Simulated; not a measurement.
# Magnetic couplings in GdMg₃

GdMg₃ in the cubic space group Fm3̄m, with a = 7.310 Å. The couplings belong to the antiferromagnetic state, calculated with the PBEsol+U functional (a plane-wave cutoff of 420 eV and 10 × 10 × 5 k-points for the magnetic cell of 8 atoms), with U = 6 eV on Gd f; the moments are 7.29 μB on Gd, counted near the atoms alone. They come from small turns of the moments, whose directions were held while everything else could respond. Energies follow E = −Σ J(ij) e(i)·e(j) over all i ≠ j (each pair enters twice) with unit vectors e; J > 0 favours parallel moments.

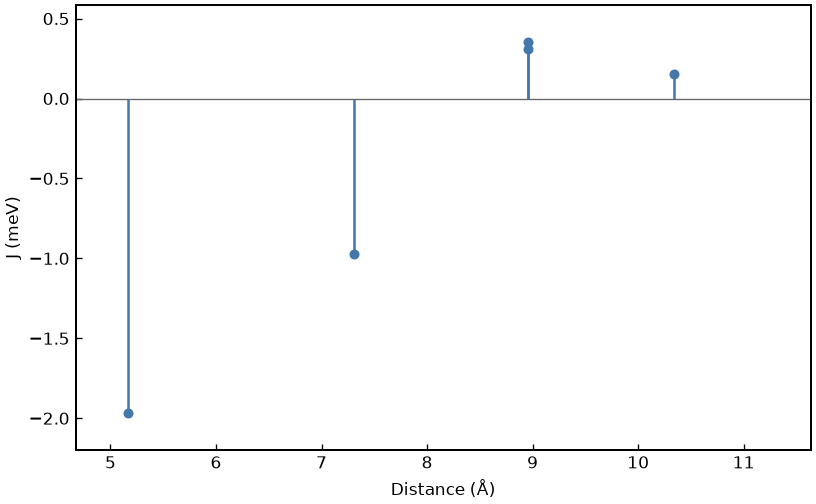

The couplings that matter, and how the neighbours point in this state:

| distance (Å) | parallel neighbours | antiparallel neighbours | J (meV) |
| --- | --- | --- | --- |
| 5.17 | 6 | 6 | −1.96 |
| 7.31 | 0 | 6 | −0.97 |
| 8.95 | 12 | 12 | 0.32 |
| 10.34 | 12 | 0 | 0.16 |

**Which pairs couple most strongly, and how do they want to align?** Pairs Gd–Gd at 5.17 Å (12 neighbours) have the strongest coupling: −1.96 meV, which favours antiparallel moments.

**Add up the couplings of one atom, with a plus sign for parallel and a minus sign for antiparallel neighbours. Which ordering temperature does mean-field theory give?** The sum is 7.74 meV. Mean-field theory for classical spins gives T = 2 × 7.74 meV / (3 k_B) = 60 K. Couplings too weak for the table change this by about five percent, and fluctuations bring the real transition of such a model lower.

As a check, the couplings were set against total energies of other collinear orders: the costlier of the two lies 27.0 meV a magnetic atom above this state in self-consistent runs, and 27.6 meV by the couplings. This is the order of the calculation; it isn't set against experiment here.

Measured cost of the runs behind these results (PBEsol+U, spin-polarised, GdMg3, cutoff 420 eV), all on 4 threads of Arm Neoverse V1, shared host:

| run | atoms | k-mesh | wall time |
| --- | --- | --- | --- |
| SCF | 4 | 10×10×10 | 6.6 s |
| SCF | 8 | 10×5×10 | 23 s |
| SCF, exchange couplings and bands, from a saved state | 8 | 10×10×5 | 27 min |

Each time is that of one step. Some steps read the files of earlier runs, which need not all be listed here.
